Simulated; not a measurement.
# Run report: Al$_{3}$In$_{3}$Sb$_{2}$P$_{4}$, single-point calculation

Al$_{3}$In$_{3}$Sb$_{2}$P$_{4}$ (12 atoms in the cell), computed with DFT PBEsol, scalar-relativistic, plane waves, PAW, no spin polarisation.

The structure derives from a Materials Project entry. It belongs to a series of runs on one base structure; here: band edges sought over the zone. Figures and captions count atoms from 1; the log counts them from 0 in places.

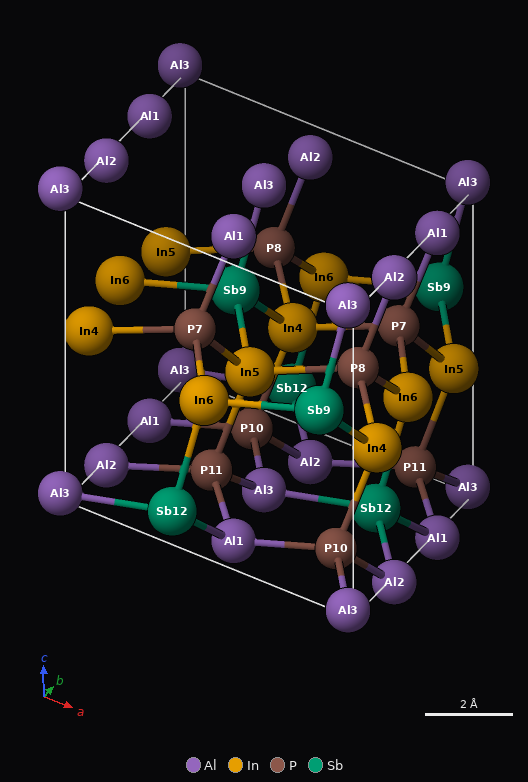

Fig. 1: The structure (ball-and-stick view of the cell 2 times as large as that of the calculation, set on its symmetry axes, seen slightly off an axis; atoms are numbered from 1 in the order of the input). An atom can appear more than once, as a periodic image.

**Input**
```yaml
crystal:
  lattice:
    - [0.0, -7.2024390887, 0.0030580987]
    - [6.239136836, -3.6012195443, 0.0015290494]
    - [0.0, -2.4036984053, 6.7957048845]
  atoms:
    - { symbol: Al, position: [0.6707376198, 0.6396728106, -0.0076053662] }
    - { symbol: Al, position: [0.3104104304, 0.3603271894, -0.0076053662] }
    - { symbol: Al, position: [1.0181240837, 0.0, 0.0190692305] }
    - { symbol: In, position: [0.1714773094, 0.6420844892, 0.4895281261] }
    - { symbol: In, position: [0.8135617987, 0.3579155108, 0.4895281261] }
    - { symbol: In, position: [0.5180227773, 1.0, 0.5154239853] }
    - { symbol: P, position: [0.7901344568, 0.660491338, 0.6422170852] }
    - { symbol: P, position: [0.4506257947, 0.339508662, 0.6422170852] }
    - { symbol: Sb, position: [0.1178930727, 0.0, 0.6373208141] }
    - { symbol: P, position: [0.2991425996, 0.66201363, 0.1101571874] }
    - { symbol: P, position: [0.9611562297, 0.33798637, 0.1101571874] }
    - { symbol: Sb, position: [0.6287138271, 1.0, 0.1095919056] }
basis:
  ecutwfc: 420
kpoints:
  mp_grid: { grid: [6, 6, 6] }
  band_path: { path: [VBM, CBM], npoints: 2 }
hamiltonian:
  xc: pbesol
scf:
  occupations: { method: gaussian, width: 0.01 }
output:
  forces: true
  stress: true
  eigenvalues: true
checkpoint:
  read: start.run
  write: ck
  compress: false
  write_wavefunctions: false
  write_every: 100000
```

Hardware: 2 threads of Intel Xeon (Sapphire Rapids), 32 GiB of memory available, shared host.

Launch command:
```bash
dft run input.yaml --threads 2 --pin off --max-ram 5120MiB --backend cpu --events-out ev --progress --plain --runs-dir out
```

**Log**
```
Engine: dft, x86_64-unknown-linux-gnu
Pseudopotentials: kind: paw
Pseudopotential: Al, paw, valence charge 3, recommended cutoff 420 eV (normal), Al.paw
Pseudopotential: In, paw, valence charge 13, recommended cutoff 420 eV (normal), In.paw
Pseudopotential: P, paw, valence charge 5, recommended cutoff 420 eV (normal), P.paw
Pseudopotential: Sb, paw, valence charge 15, recommended cutoff 420 eV (normal), Sb.paw
Functional definition: PBEsol
  exchange = pbesol_x
  correlation = pbesol_c
Crystal: 12 atoms, lattice volume = 305.333 Å³
Basis set: ecut = 420 eV, 5897 PW (Γ), exchange–correlation on 100×100×100 points (8 copies of the dense FFT grid, shifted against one another)
Bands: 61, of which v1, the nominal top of the filled ones, is band 49 counted from 1 (48 counted from 0)
Symmetry: 2 space group operations
Space group: Cm (ITA 8), of the structure as read, at distance tolerance 6.7e-5 Å
k-points: 68 of 216 (time reversal used)
Non-local potential: Al, projectors of the file, l = 0: 2, l = 1: 2, l = 2: 1
Non-local potential: In, projectors of the file, l = 0: 2, l = 1: 2, l = 2: 2, l = 3: 2
Non-local potential: P, projectors of the file, l = 0: 2, l = 1: 2, l = 2: 2
Non-local potential: Sb, projectors of the file, l = 0: 2, l = 1: 2, l = 2: 2, l = 3: 2
PAW form: soft (Blöchl's): semilocal exchange-correlation on the pseudo side does not see the compensation charge
PAW frozen core: Al, regenerated for the run's functional, and the local potential with it (the file was generated under x = pbe(κ = 0.804, μ = 0.2195149727645171), c = pbe(β = 0.06672455060314922))
PAW frozen core: In, regenerated for the run's functional, and the local potential with it (the file was generated under x = pbe(κ = 0.804, μ = 0.2195149727645171), c = pbe(β = 0.06672455060314922))
PAW frozen core: P, regenerated for the run's functional, and the local potential with it (the file was generated under x = pbe(κ = 0.804, μ = 0.2195149727645171), c = pbe(β = 0.06672455060314922))
PAW frozen core: Sb, regenerated for the run's functional, and the local potential with it (the file was generated under x = pbe(κ = 0.804, μ = 0.2195149727645171), c = pbe(β = 0.06672455060314922))
PAW one-centre angular grid: Al, 110 points (default); XC on 64 Gauss nodes
PAW one-centre angular grid: In, 590 points (default); XC on 64 Gauss nodes
PAW one-centre angular grid: P, 110 points (default); XC on 64 Gauss nodes
PAW one-centre angular grid: Sb, 590 points (default); XC on 64 Gauss nodes
Initial density: read from a saved state, or passed on in memory by an earlier SCF of this step, an earlier step, the calling program or the single point that the run made first
Initial wavefunctions: pseudopotential atomic-orbital guess
Functional: x = pbesol(κ = 0.804, μ = 0.12345679012345678), c = pbesol(β = 0.046)
iter 1 solved again at ethr=6.65e-7 eV; its pass at ethr=3.10e-3 eV (dr2=6.52e-4 eV) is discarded
SCF iter   1: F=—  HF=-33929.090929 eV  |F-HF|=—  |Δ(HF+E_count)|=         —  Δρ=3.44e-6  dr2=4.31e-8  ethr=6.65e-7  ⟨swp⟩=5.1  Hψ=31840  notcnv=0
eigensolver tolerance schedule: the retry pair's looser diagonalisation over-reported the residual by 15136.34 of it (diagonalisation noise at an unbounded share of the residual, at the tolerance the schedule requests for it); recorded, not acted on — ethr = c·dr2/N_el stays at c = 1.0e-1
preconditioner: auto → Resta (q_TF=auto, 2.258 Å⁻¹)  ε∞=3.7  [insulator: Δε(μ)=0.762 eV  Ē_g=11.409 eV  σ=0.010 eV  W_gap=1.00  n_scr=62 (ndim 8)  ℏωp=18.8 eV  f_vac=0.001  D(μ)=0.00/eV (n_scr^D=0)  ε∞_Penn≈3.7]
SCF iter   2: F=—  HF=-33929.090937 eV  |F-HF|=—  |Δ(HF+E_count)|=   7.78e-6  Δρ=1.68e-6  dr2=1.34e-8  ethr=4.40e-11  ⟨swp⟩=10.5  Hψ=22640  notcnv=0
SCF iter   3: F=-33929.090937 eV  HF=-33929.090937 eV  |F-HF|=3.36e-9  |Δ(HF+E_count)|=   2.68e-9  Δρ=1.09e-6  dr2=4.91e-9  ethr=1.36e-11  ⟨swp⟩=2.2  Hψ=11974  notcnv=0
SCF 1 converged in 3 iterations: F = -33929.090937 eV  dr2 = 4.91e-9
  greatest PAW one-centre occupation: 0.996 electrons in one spin orbital (limit 2), on the Sb atom at site 8 (counted from 0), in its partial waves of l = 2
NSCF: frozen V_eff on 68 k-points
NSCF: frozen V_eff on 68 k-points
NSCF: frozen V_eff on 68 k-points
NSCF: frozen V_eff on 68 k-points
NSCF: frozen V_eff on 61 k-points
NSCF: frozen V_eff on 28 k-points
NSCF: frozen V_eff on 21 k-points
NSCF: frozen V_eff on 19 k-points
NSCF: frozen V_eff on 14 k-points
NSCF: frozen V_eff on 3 k-points
NSCF: frozen V_eff on 9 k-points
NSCF: frozen V_eff on 3 k-points
NSCF: frozen V_eff on 3 k-points
SCF converged after 3 iterations
Free energy (F): -33929.090937 eV
Harris-Foulkes:  -33929.090937 eV  (|F-HF|=3.36e-9)
Internal energy: -33929.090937 eV  (E = F + TS)
E sigma→0 (E₀):  -33929.090937 eV
Fermi energy:    7.155901 eV
--- Per-component energies (eV) ---
  E_band       = -567.601062
  E_kinetic    = 1494.681895
  E_local      = -8987.201846  (includes V_loc(G=0)·N_el)
  E_nonlocal   = 2003.531568
  E_hartree    = 3844.673168
  E_xc         = -1275.590233
  E_vxc        = -820.911252  (∫ρ·V_xc dr)
  E_paw        = -24837.261652  (= ΣΔE_a)
  E_vpaw       = -1947.049875  (= ΣTr[D̂ρ^β])
  E_aug_tail   = 0.000077  (compensation charges beyond the density's cutoff)
  E_ewald      = -6173.537138
  E_core_change = 1.613223  (= ΣΔE_core)
  E_smearing   = -0.000000  (= −TS)
  E_closure    = -0.000000  (closes the sum)
  Σ components = -33929.090937   (vs F -33929.090937, Δ=0.00e0)
--- Forces (eV/Å), atoms counted from 1 ---
  atom   1  Al     0.00017229    -0.00036870     0.00210848
  atom   2  Al    -0.00017229    -0.00036870     0.00210848
  atom   3  Al    -0.00000000    -0.00129640     0.00231864
  atom   4  In     0.00083643     0.00054067    -0.00229745
  atom   5  In    -0.00083643     0.00054067    -0.00229745
  atom   6  In     0.00000000     0.00200528    -0.00291898
  atom   7  P      0.00073517    -0.00129892     0.00173831
  atom   8  P     -0.00073517    -0.00129892     0.00173831
  atom   9  Sb    -0.00000000     0.00027557     0.00004320
  atom  10  P     -0.00045643    -0.00048775    -0.00044238
  atom  11  P      0.00045643    -0.00048775    -0.00044238
  atom  12  Sb    -0.00000000     0.00224133    -0.00163899
  max |Σ_I F_I| component: 1.78e-5 eV/Å
--- Stress (GPa, compression-positive) ---
        0.002245      -0.000000       0.000000
       -0.000000       0.004311       0.002005
        0.000000       0.002010      -0.000357
  P = ⅓ Tr σ = 0.0021 GPa (0.021 kbar)
--- Band table (eV; the first three rows and the last of 68) ---
  k-point 0: bands = ["-21.4726", "-21.4623", "-21.4472", "-21.4453", "-21.4311", "-21.3631", "-21.3573", "-21.3419", "-21.3236", "-21.3207", "-7.8515", "-7.8244", "-7.7612", "-7.7221", "-7.7186", "-7.7109", "-7.6321", "-7.6285", "-7.6213", "-7.6091", "-7.5795", "-7.5709", "-7.5622", "-7.4655", "-7.4543", "-4.9410", "-3.5336", "-3.3838", "-3.0094", "-2.3542", "-2.0675", "0.6648", "0.8384", "1.0391", "1.1582", "1.3218", "2.8695", "2.8956", "3.2193", "3.3270", "4.0953", "4.3512", "4.4727", "4.9261", "5.3776", "5.4128", "6.3881", "6.5133", "6.7609", "7.5518", "8.0527", "8.2133", "9.1447", "9.9459", "9.9586", "10.0678", "10.1019", "10.2302", "10.2779", "10.6837", "10.8509"]
  k-point 1: bands = ["-21.4726", "-21.4623", "-21.4472", "-21.4453", "-21.4311", "-21.3631", "-21.3574", "-21.3419", "-21.3236", "-21.3208", "-7.8515", "-7.8247", "-7.7609", "-7.7222", "-7.7186", "-7.7110", "-7.6321", "-7.6285", "-7.6214", "-7.6092", "-7.5794", "-7.5709", "-7.5622", "-7.4655", "-7.4543", "-4.8717", "-3.6658", "-3.3832", "-3.0103", "-2.3591", "-2.1011", "0.8642", "0.9007", "1.0613", "1.1540", "1.3379", "2.9261", "2.9452", "3.1714", "3.2150", "4.0905", "4.3957", "4.5986", "4.7633", "5.3817", "5.4624", "5.8082", "6.4513", "6.5373", "7.9156", "8.2398", "8.5342", "9.0447", "9.1911", "9.6930", "10.1666", "10.2271", "10.3375", "10.8691", "10.8877", "11.2377"]
  k-point 2: bands = ["-21.4725", "-21.4623", "-21.4472", "-21.4453", "-21.4311", "-21.3631", "-21.3574", "-21.3419", "-21.3236", "-21.3208", "-7.8513", "-7.8253", "-7.7603", "-7.7224", "-7.7186", "-7.7110", "-7.6321", "-7.6286", "-7.6214", "-7.6092", "-7.5794", "-7.5710", "-7.5620", "-7.4656", "-7.4542", "-4.6702", "-3.9884", "-3.3820", "-3.0121", "-2.3693", "-2.1440", "0.9036", "0.9496", "1.1732", "1.2150", "1.8320", "2.8007", "2.9794", "3.1771", "3.3797", "3.9589", "3.9946", "4.5444", "4.8887", "5.0377", "5.4820", "5.5421", "6.3204", "6.3298", "8.0788", "8.5623", "8.6204", "8.6384", "9.5982", "9.9703", "10.2539", "10.3361", "10.4635", "10.5259", "11.0298", "11.1055"]
  k-point 67: bands = ["-21.4726", "-21.4623", "-21.4472", "-21.4453", "-21.4311", "-21.3631", "-21.3574", "-21.3419", "-21.3236", "-21.3208", "-7.8491", "-7.8417", "-7.7621", "-7.7228", "-7.7157", "-7.7023", "-7.6405", "-7.6334", "-7.6125", "-7.6038", "-7.5810", "-7.5750", "-7.5557", "-7.4649", "-7.4530", "-4.1676", "-4.0650", "-3.7364", "-3.0845", "-2.8604", "-2.1089", "0.8858", "0.9992", "1.5346", "1.6740", "2.2994", "2.5727", "2.9884", "3.2470", "3.8619", "3.9345", "4.2682", "4.4618", "4.5353", "5.1090", "5.2160", "5.3398", "5.7568", "5.9011", "8.3644", "8.5576", "8.8638", "8.9086", "9.1274", "9.3580", "9.9591", "10.3070", "10.5118", "10.6224", "10.6658", "11.1353"]
```

**Key numbers**

| quantity | value |
| --- | --- |
| outcome | converged |
| space group (tolerance 0.01 Å) | Cm (8) |
| electrons treated | 98 |
| free energy | −33929.0909 eV |
| Fermi energy | 7.156 eV |
| gap on the k-point mesh | 0.76 eV |
| gap on the band path | 0.76 eV |
| pressure | 0.00 GPa |
| largest force (length of the vector) | 0.004 eV/Å |
| wall time | 2.4 min (CPU time 4.8 min) |
| peak memory | 1.2 GiB |
